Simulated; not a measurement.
# ENDOR lines computed for O₂⁻ on an F site in KCaF₃

An unpaired electron shifts the frequencies at which nearby nuclei flip to |ν ± A/2|, with ν the Larmor frequency and A the hyperfine coupling. The lines are drawn for couplings from density-functional theory, for O₂⁻ on an F site in KCaF₃ at 331.9 mT and for the field along each principal axis of each nucleus. A dotted line marks the bare Larmor frequency where the scale includes it. Quadrupole splittings are left out; in a real crystal they shift and divide the lines of ³⁹K further, at times by more than the hyperfine coupling does. Not all nuclei near the centre are drawn. The functional is PBE. Each row has its own scale. Atoms that lie as near to a neighbouring centre as to this one are left out.

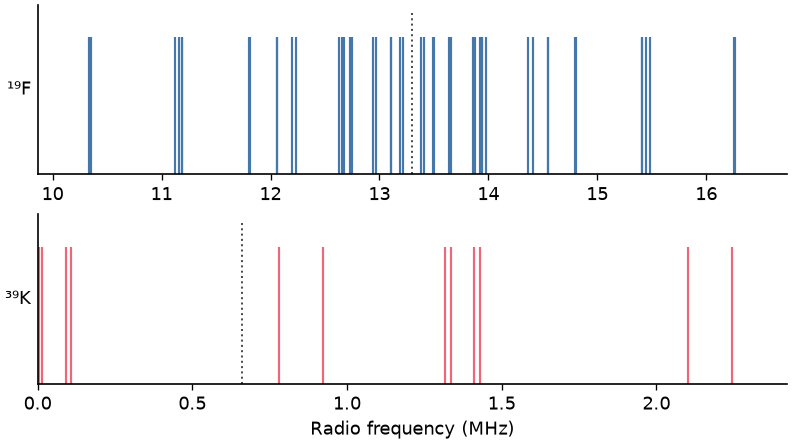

For ¹⁹F the nuclear Larmor frequency at this field is 13.30 MHz. The most strongly coupled one drawn (5.93 MHz along its principal axis of largest coupling) gives lines at 10.34 and 16.27 MHz, which lie on both sides of the Larmor frequency and differ by the coupling. For ³⁹K the nuclear Larmor frequency at this field is 0.66 MHz. The most strongly coupled one drawn (3.17 MHz along its principal axis of largest coupling) gives lines at 0.92 and 2.24 MHz, which lie on both sides of half the coupling and differ by twice the Larmor frequency.

Wall times in the study that this comes from, which may hold more runs than are used here (K4Ca4O2F11, 21 atoms), on shared hosts:

| program | run | level | k-mesh | cutoff | hardware | wall time |
| --- | --- | --- | --- | --- | --- | --- |
| unnamed code | relaxation of atoms | PBE, spin-polarised | 2×2×2 | 420 eV | 4 threads of Arm Neoverse V2 | 86 s |
| unnamed code | SCF | PBE, spin-polarised | 2×2×2 | 420 eV | 4 threads of Arm Neoverse V2 | 15 s |
